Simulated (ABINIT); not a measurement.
# Zero-point renormalisation of the gap of SiC (scaled on purpose to 1.08 of the tabulated volume) by perturbation theory

Wanted: Fan–Migdal and Debye–Waller terms at the band edges of SiC (scaled on purpose to 1.08 of the tabulated volume), and their convergence with the wavevector mesh.

Main program and level: ABINIT 10.8.3; DFT PBE, scalar-relativistic, plane waves, PseudoDojo norm-conserving pseudopotentials.

## 1. The starting structure

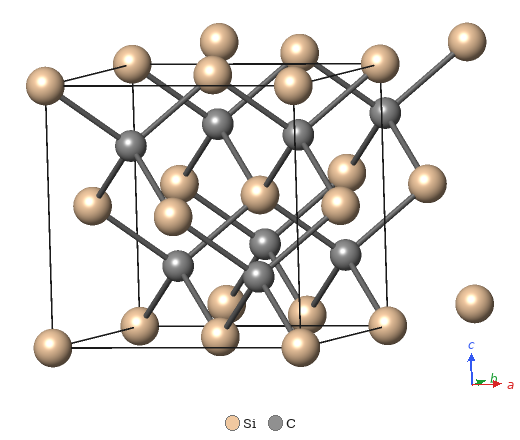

Start, viewed slightly off an axis; silicon light orange, carbon grey. 1×2×1 cells are drawn. This picture shows the conventional cell, with its axes. Bonds to atoms that aren't drawn are left out. Some periodic images of atoms are drawn too.

## 2. Ground state

The ground state, with its potential written out for the Sternheimer part of the self-energy.

gs.abi

```
# ground state
tolvrs 1.0d-16
prtden 1
prtwf 1

# basis, mesh and filling
ecut 41.0
ngkpt 8 8 8
nshiftk 1
shiftk 0.0 0.0 0.0
istwfk *1
occopt 1
nband 4
nstep 100
diemac 9.0
prtebands 0
prtgsr 0

# cell and atoms
acell 3*1.0 Angstrom
rprim 
    -2.235622553 0.0 2.235622553
    0.0 2.235622553 2.235622553
    -2.235622553 2.235622553 0.0
ntypat 2
znucl 14 6
natom 2
typat 1 2
xred 
    0.0 0.0 0.0
    0.25 0.25 0.25
pp_dirpath "./pseudo"
pseudos "Si.upf, C.upf"

prtpot 1
```

Started as:

```console
> OMP_NUM_THREADS=1 mpirun -n 5 abinit gs.abi > gs.log
```

Numbers of over 12 decimals in the logs are rounded to 6 here.

The log of the run:

```text
- input  file    -> gs.abi
- output file    -> gs.abo
- root for input  files -> gsi
- root for output files -> gso

 Symmetries : space group F-4 3 m (#216); Bravais cF (face-center cubic)
================================================================================
 Values of the parameters that define the memory need of the present run
     intxc =       0    ionmov =       0      iscf =       7    lmnmax =       6
     lnmax =       6     mgfft =      36  mpssoang =       3    mqgrid =    3001
[...]
0.04688    0.09375    0.04688    0.02344    0.01172
           xangst      0.0000000000E+00  0.0000000000E+00  0.0000000000E+00
[...]
xcart      0.0000000000E+00  0.0000000000E+00  0.0000000000E+00
                      -2.1123571730E+00  2.1123571730E+00  2.1123571730E+00
             xred      0.0000000000E+00  0.0000000000E+00  0.0000000000E+00
                       2.5000000000E-01  2.5000000000E-01  2.5000000000E-01
            znucl       14.00000    6.00000

================================================================================
[key lines of the parts left out:]
pressure_GPa:  -1.1641E+01
```

The job ended after 7.9 s (5 MPI ranks of Intel Xeon at 2.80GHz (Skylake/Cascade Lake), shared host; peak memory 0.08 GiB).

This step gave:

```yaml
free_energy: -279.4109 eV
volume_per_atom: 11.17 Å³
pressure: -11.64 GPa
```

The run ends at a pressure of -11.64 GPa.

## 3. Linear response on the coarse mesh

Phonons and first-order potentials on the 4×4×4 mesh, with the field response for the long-range dipole terms.

dfpt.abi

```
ndtset 9

# common to the responses
getwfk_filepath "gso_WFK"
nqpt 1
kptopt 3
rfphon 1
rfatpol 1 2
rfdir 1 1 1
tolvrs 1.0d-08
prtpot 1
prtwf 0
prepgkk 0

# d/dk
qpt1 0.0 0.0 0.0
kptopt1 2
rfphon1 0
rfelfd1 2
iscf1 -3
tolvrs1 0.0
tolwfr1 1.0d-18
prtwf1 1
prtpot1 0

# zone centre: displacements and field
qpt2 0.0 0.0 0.0
kptopt2 2
rfelfd2 3
getddk2 1

# the other wavevectors
qpt3 0.25 0.0 0.0
qpt4 0.5 0.0 0.0
qpt5 0.25 0.25 0.0
qpt6 0.5 0.25 0.0
qpt7 -0.25 0.25 0.0
qpt8 0.5 0.5 0.0
qpt9 -0.25 0.5 0.25
getwfq_filepath3 "gso_WFK"
getwfq_filepath4 "gso_WFK"
getwfq_filepath5 "gso_WFK"
getwfq_filepath6 "gso_WFK"
getwfq_filepath7 "gso_WFK"
getwfq_filepath8 "gso_WFK"
getwfq_filepath9 "gso_WFK"

# basis, mesh and filling
ecut 41.0
ngkpt 8 8 8
nshiftk 1
shiftk 0.0 0.0 0.0
istwfk *1
occopt 1
nband 4
nstep 100
diemac 9.0
prtebands 0
prtgsr 0

# cell and atoms
acell 3*1.0 Angstrom
rprim 
    -2.235622553 0.0 2.235622553
    0.0 2.235622553 2.235622553
    -2.235622553 2.235622553 0.0
ntypat 2
znucl 14 6
natom 2
typat 1 2
xred 
    0.0 0.0 0.0
    0.25 0.25 0.25
pp_dirpath "./pseudo"
pseudos "Si.upf, C.upf"
```

Started as:

```console
> OMP_NUM_THREADS=1 mpirun -n 5 abinit dfpt.abi > dfpt.log
```

The log of the run:

```text
- input  file    -> dfpt.abi
- output file    -> dfpt.abo
- root for input  files -> dfpti
- root for output files -> dfpto

 DATASET    1 : space group F-4 3 m (#216); Bravais cF (face-center cubic)
================================================================================
 Values of the parameters that define the memory need for DATASET  1 (RF).
     intxc =       0      iscf =      -3    lmnmax =       6     lnmax =       6
     mgfft =      36  mpssoang =       3    mqgrid =    3001     natom =       2
[...]
[...]
                       outvars : Printing only first  50 k-points.
           xangst      0.0000000000E+00  0.0000000000E+00  0.0000000000E+00
[...]
xcart      0.0000000000E+00  0.0000000000E+00  0.0000000000E+00
                      -2.1123571730E+00  2.1123571730E+00  2.1123571730E+00
             xred      0.0000000000E+00  0.0000000000E+00  0.0000000000E+00
                       2.5000000000E-01  2.5000000000E-01  2.5000000000E-01
            znucl       14.00000    6.00000

================================================================================
```

The job ended after 26 min (5 MPI ranks; peak memory 0.14 GiB).

ε∞:

```
7.30 0.00 0.00
0.00 7.30 0.00
0.00 0.00 7.30
```

The ε∞ is isotropic, 7.30.

## 4. Bands for the sum, k-mesh 4×4×4

The sum over wavevectors needs wavefunctions at k + q, with a few empty bands.

nscf4_14.abi

```
# bands on the mesh of the sum
iscf -2
getden_filepath "gso_DEN"
tolwfr 1.0d-16
nbdbuf 4
prtwf 1

# basis, mesh and filling
ecut 41.0
ngkpt 4 4 4
nshiftk 1
shiftk 0.0 0.0 0.0
istwfk *1
occopt 1
nband 18
nstep 100
diemac 9.0
prtebands 0
prtgsr 0

# cell and atoms
acell 3*1.0 Angstrom
rprim 
    -2.235622553 0.0 2.235622553
    0.0 2.235622553 2.235622553
    -2.235622553 2.235622553 0.0
ntypat 2
znucl 14 6
natom 2
typat 1 2
xred 
    0.0 0.0 0.0
    0.25 0.25 0.25
pp_dirpath "./pseudo"
pseudos "Si.upf, C.upf"
```

Started as:

```console
> OMP_NUM_THREADS=1 mpirun -n 5 abinit nscf4_14.abi > nscf4_14.log
```

The log of the run:

```text
- input  file    -> nscf4_14.abi
- output file    -> nscf4_14.abo
- root for input  files -> nscf4_14i
- root for output files -> nscf4_14o

 Symmetries : space group F-4 3 m (#216); Bravais cF (face-center cubic)
================================================================================
 Values of the parameters that define the memory need of the present run
     intxc =       0    ionmov =       0      iscf =      -2    lmnmax =       6
     lnmax =       6     mgfft =      36  mpssoang =       3    mqgrid =    3001
[...]
typat      1  2
              wtk        0.01563    0.12500    0.06250    0.09375    0.37500    0.18750
                         0.04688    0.09375
           xangst      0.0000000000E+00  0.0000000000E+00  0.0000000000E+00
[...]
xcart      0.0000000000E+00  0.0000000000E+00  0.0000000000E+00
                      -2.1123571730E+00  2.1123571730E+00  2.1123571730E+00
             xred      0.0000000000E+00  0.0000000000E+00  0.0000000000E+00
                       2.5000000000E-01  2.5000000000E-01  2.5000000000E-01
            znucl       14.00000    6.00000

================================================================================
```

It took 4.6 s on 5 MPI ranks; peak memory 0.07 GiB.

This step gave:

```yaml
gap_on_the_mesh_of_this_run: 1.427 eV
```

## 5. The electron–phonon self-energy, k-mesh 4×4×4, fine mesh 4×4×4

The Fan–Migdal and Debye–Waller terms at the band edges. High empty bands enter by the Sternheimer equation, and the divergence of polar coupling at the zone centre is integrated analytically.

eph_q4.abi

```
# electron-phonon self-energy
optdriver 7
eph_task 4
getddb_filepath "merged_DDB"
getdvdb_filepath "merged_DVDB"
getwfk_filepath "nscf4_14o_WFK"
getpot_filepath "gso_POT"
ddb_ngqpt 4 4 4
eph_ngqpt_fine 4 4 4
eph_stern 1
eph_intmeth 1
zcut 0.01 eV
tmesh 0.0 100.0 9
gw_qprange 0
symsigma 1
eph_frohl_ntheta 12
nfreqsp 241
freqspmax 2.4 eV
prtphdos 0
mixprec 1
boxcutmin 1.1
tolwfr 1.0d-14

# basis, mesh and filling
ecut 41.0
ngkpt 4 4 4
nshiftk 1
shiftk 0.0 0.0 0.0
istwfk *1
occopt 1
nband 14
nstep 100
diemac 9.0
prtebands 0
prtgsr 0

# cell and atoms
acell 3*1.0 Angstrom
rprim 
    -2.235622553 0.0 2.235622553
    0.0 2.235622553 2.235622553
    -2.235622553 2.235622553 0.0
ntypat 2
znucl 14 6
natom 2
typat 1 2
xred 
    0.0 0.0 0.0
    0.25 0.25 0.25
pp_dirpath "./pseudo"
pseudos "Si.upf, C.upf"
```

mrgddb.in

```
merged_DDB
merged
8
dfpto_DS2_DDB
dfpto_DS3_DDB
dfpto_DS4_DDB
dfpto_DS5_DDB
dfpto_DS6_DDB
dfpto_DS7_DDB
dfpto_DS8_DDB
dfpto_DS9_DDB
```

mrgdv.in

```
merged_DVDB
merged
28
dfpto_DS2_POT1
dfpto_DS2_POT4
dfpto_DS3_POT1
dfpto_DS3_POT2
dfpto_DS3_POT4
dfpto_DS3_POT5
dfpto_DS4_POT1
dfpto_DS4_POT2
dfpto_DS4_POT4
dfpto_DS4_POT5
dfpto_DS5_POT1
dfpto_DS5_POT4
dfpto_DS6_POT1
dfpto_DS6_POT2
dfpto_DS6_POT3
dfpto_DS6_POT4
dfpto_DS6_POT5
dfpto_DS6_POT6
dfpto_DS7_POT1
dfpto_DS7_POT3
dfpto_DS7_POT4
dfpto_DS7_POT6
dfpto_DS8_POT1
dfpto_DS8_POT4
dfpto_DS9_POT1
dfpto_DS9_POT2
dfpto_DS9_POT4
dfpto_DS9_POT5
```

Started as:

```console
> OMP_NUM_THREADS=1 mpirun -n 5 abinit eph_q4.abi > eph_q4.log
```

The log of the run:

```text
- input  file    -> eph_q4.abi
- output file    -> eph_q4.abo
- root for input  files -> eph_q4i
- root for output files -> eph_q4o

 Symmetries : space group F-4 3 m (#216); Bravais cF (face-center cubic)
================================================================================
 Values of the parameters that define the memory need of the present run
     intxc =       0    ionmov =       0      iscf =       7    lmnmax =       6
     lnmax =       6     mgfft =      20  mpssoang =       3    mqgrid =    3001
[...]
tolwfr      1.00000000E-14
            tmesh      0.00000000E+00  1.00000000E+02  9.00000000E+00
            typat      1  2
           xangst      0.0000000000E+00  0.0000000000E+00  0.0000000000E+00
[...]
xcart      0.0000000000E+00  0.0000000000E+00  0.0000000000E+00
                      -2.1123571730E+00  2.1123571730E+00  2.1123571730E+00
             xred      0.0000000000E+00  0.0000000000E+00  0.0000000000E+00
                       2.5000000000E-01  2.5000000000E-01  2.5000000000E-01
             zcut      3.67493222E-04 Hartree
            znucl       14.00000    6.00000

================================================================================
```

The job ended after 4.2 s (5 MPI ranks; peak memory 0.08 GiB; 20 s of CPU time).

Bands 1 to 4 are filled; E_QP and Z are left blank where the level sits near a pole and the linearised equation fails. Self energy, by row:

```
T (K)   k1   k2  k3  band  E_KS (eV)  E_QP (eV)  E_QP - E_KS (eV)  Re Sigma(E_KS) (eV)  Im Sigma(E_KS) (eV)      Z  Fan-Migdal (eV)  Debye-Waller (eV)
    0    0    0   0     2       6.09      6.194             0.104                0.136               -0.001  0.767            -1.34              1.476
    0    0    0   0     3       6.09      6.194             0.104                0.136               -0.001  0.767            -1.34              1.476
    0    0    0   0     4       6.09      6.194             0.104                0.136               -0.001  0.767            -1.34              1.476
    0    0    0   0     5      11.42          -                 -               -0.005               -0.165      -           -0.285               0.28
  300    0    0   0     2       6.09      6.201             0.111                0.148               -0.001  0.751           -1.719              1.867
  300    0    0   0     3       6.09      6.201             0.111                0.148               -0.001  0.751           -1.719              1.867
  300    0    0   0     4       6.09      6.201             0.111                0.148               -0.001  0.751           -1.719              1.867
  300    0    0   0     5      11.42          -                 -                0.031               -0.199      -           -0.327              0.357
  600    0    0   0     2       6.09      6.217             0.127                0.185               -0.001  0.685           -2.677              2.862
  600    0    0   0     3       6.09      6.217             0.127                0.185               -0.001  0.685           -2.677              2.862
  600    0    0   0     4       6.09      6.217             0.127                0.185               -0.001  0.685           -2.677              2.862
  600    0    0   0     5      11.42          -                 -                0.121               -0.283      -           -0.431              0.552
    0  0.5  0.5   0     3      3.051      3.123             0.072                0.087               -0.002  0.829           -0.815              0.902
    0  0.5  0.5   0     4      3.051      3.123             0.072                0.087               -0.002  0.829           -0.815              0.902
    0  0.5  0.5   0     5      7.517      7.427             -0.09               -0.141               -0.006  0.635           -0.213              0.072
  300  0.5  0.5   0     3      3.051      3.128             0.077                0.095               -0.002  0.809           -1.049              1.144
  300  0.5  0.5   0     4      3.051      3.128             0.077                0.095               -0.002  0.809           -1.049              1.144
  300  0.5  0.5   0     5      7.517      7.427             -0.09               -0.148               -0.007  0.606           -0.248                0.1
  600  0.5  0.5   0     3      3.051      3.134             0.083                0.112               -0.003  0.742           -1.647              1.758
  600  0.5  0.5   0     4      3.051      3.134             0.083                0.112               -0.003  0.742           -1.647              1.758
  600  0.5  0.5   0     5      7.517      7.431            -0.086               -0.167                -0.01  0.513           -0.331              0.164
```

Non-adiabatic Allen-Heine-Cardona theory, fixed cell. The shift of the fundamental gap, on the mass shell by temperature:

```
temperature (K)  shift of the fundamental gap, on the mass shell (meV)
              0                                                   -277
            100                                                   -277
            200                                                   -283
            300                                                   -296
            400                                                   -311
            500                                                   -331
            600                                                   -352
            700                                                   -374
            800                                                   -397
```

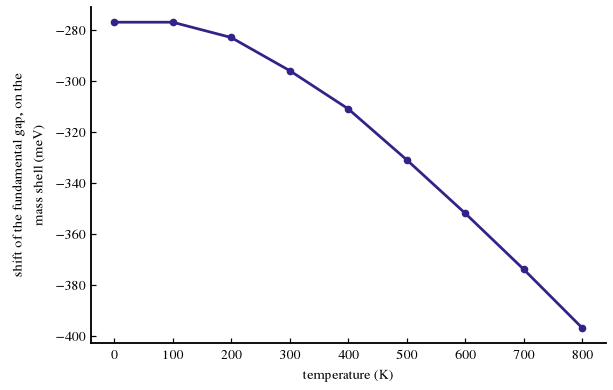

Shift of the fundamental gap, on the mass shell, plotted against temperature.

## 6. The electron–phonon self-energy, k-mesh 8×8×8, fine mesh 8×8×8

A denser mesh for the sum, with the potentials interpolated from the coarse one.

eph_q8.abi, as its differences from eph_q4.abi of step 5:

```diff
@@ -5,6 +5,6 @@
 getdvdb_filepath "merged_DVDB"
-getwfk_filepath "nscf4_14o_WFK"
+getwfk_filepath "nscf8_14o_WFK"
 getpot_filepath "gso_POT"
 ddb_ngqpt 4 4 4
-eph_ngqpt_fine 4 4 4
+eph_ngqpt_fine 8 8 8
 eph_stern 1
@@ -25,3 +25,3 @@
 ecut 41.0
-ngkpt 4 4 4
+ngkpt 8 8 8
 nshiftk 1
```

Started as:

```console
> OMP_NUM_THREADS=1 mpirun -n 5 abinit eph_q8.abi > eph_q8.log
```

The log of the run:

```text
- input  file    -> eph_q8.abi
- output file    -> eph_q8.abo
- root for input  files -> eph_q8i
- root for output files -> eph_q8o

 Symmetries : space group F-4 3 m (#216); Bravais cF (face-center cubic)
================================================================================
 Values of the parameters that define the memory need of the present run
     intxc =       0    ionmov =       0      iscf =       7    lmnmax =       6
     lnmax =       6     mgfft =      20  mpssoang =       3    mqgrid =    3001
[...]
tolwfr      1.00000000E-14
            tmesh      0.00000000E+00  1.00000000E+02  9.00000000E+00
            typat      1  2
           xangst      0.0000000000E+00  0.0000000000E+00  0.0000000000E+00
[...]
xcart      0.0000000000E+00  0.0000000000E+00  0.0000000000E+00
                      -2.1123571730E+00  2.1123571730E+00  2.1123571730E+00
             xred      0.0000000000E+00  0.0000000000E+00  0.0000000000E+00
                       2.5000000000E-01  2.5000000000E-01  2.5000000000E-01
             zcut      3.67493222E-04 Hartree
            znucl       14.00000    6.00000

================================================================================
```

Elapsed: 8.3 s, on 5 MPI ranks; peak memory 0.11 GiB.

Bands 1 to 4 are filled; E_QP and Z are left blank where the level sits near a pole and the linearised equation fails. Self energy, by row:

```
T (K)   k1   k2  k3  band  E_KS (eV)  E_QP (eV)  E_QP - E_KS (eV)  Re Sigma(E_KS) (eV)  Im Sigma(E_KS) (eV)      Z  Fan-Migdal (eV)  Debye-Waller (eV)
    0    0    0   0     2       6.09      6.188             0.098                0.113               -0.001   0.86           -1.393              1.506
    0    0    0   0     3       6.09      6.188             0.098                0.113               -0.001   0.86           -1.393              1.506
    0    0    0   0     4       6.09      6.188             0.098                0.113               -0.001   0.86           -1.393              1.506
    0    0    0   0     5      11.42          -                 -               -0.098               -0.055      -           -0.384              0.286
  300    0    0   0     2       6.09      6.197             0.106                0.129               -0.002  0.828           -1.853              1.981
  300    0    0   0     3       6.09      6.197             0.106                0.129               -0.002  0.828           -1.853              1.981
  300    0    0   0     4       6.09      6.197             0.106                0.129               -0.002  0.828           -1.853              1.981
  300    0    0   0     5      11.42          -                 -               -0.097               -0.103      -           -0.477               0.38
  600    0    0   0     2       6.09      6.217             0.127                0.178               -0.004  0.715           -2.909              3.087
  600    0    0   0     3       6.09      6.217             0.127                0.178               -0.004  0.715           -2.909              3.087
  600    0    0   0     4       6.09      6.217             0.127                0.178               -0.004  0.715           -2.909              3.087
  600    0    0   0     5      11.42      11.36            -0.058               -0.087               -0.204  0.663           -0.683              0.596
    0  0.5  0.5   0     3      3.051      3.057             0.006                0.006               -0.054  0.965           -0.914               0.92
    0  0.5  0.5   0     4      3.051      3.057             0.006                0.006               -0.054  0.965           -0.914               0.92
    0  0.5  0.5   0     5      7.517      7.445            -0.072                -0.08               -0.001  0.906           -0.154              0.074
  300  0.5  0.5   0     3      3.051      3.056             0.005                0.006               -0.057  0.865           -1.209              1.215
  300  0.5  0.5   0     4      3.051      3.056             0.005                0.006               -0.057  0.865           -1.209              1.215
  300  0.5  0.5   0     5      7.517      7.438            -0.079               -0.088               -0.001  0.893           -0.195              0.107
  600  0.5  0.5   0     3      3.051      3.054             0.004                0.005                -0.07  0.698           -1.892              1.897
  600  0.5  0.5   0     4      3.051      3.054             0.004                0.005                -0.07  0.698           -1.892              1.897
  600  0.5  0.5   0     5      7.517      7.421            -0.096               -0.113               -0.002  0.848           -0.291              0.178
```

Non-adiabatic Allen-Heine-Cardona theory, fixed cell. The shift of the fundamental gap, on the mass shell by temperature:

```
temperature (K)  shift of the fundamental gap, on the mass shell (meV)
              0                                                   -193
            100                                                   -194
            200                                                   -202
            300                                                   -217
            400                                                   -237
            500                                                   -263
            600                                                   -291
            700                                                   -320
            800                                                   -350
```

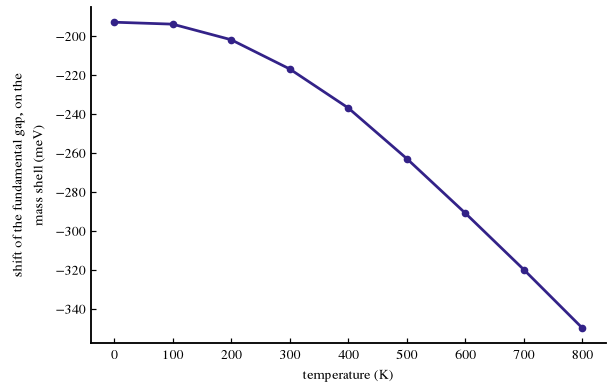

Shift of the fundamental gap, on the mass shell, plotted against temperature.

On the mass shell the zero-point shift moves by +84 meV from the mesh before.

(Part 1 of 3 ends here.)

[Launcher and loader lines and one remark on files are left out of these logs.]

[Logs are printed without paths, hosts, clocks, repeated set-up lines and the standing remarks that a program may print on its own settings, such as how far it seeks lower states.]

[Hosts, paths, dates, database ids (printed as entryN), source tags and the programs' standing remarks are cut or masked in the printed files.]
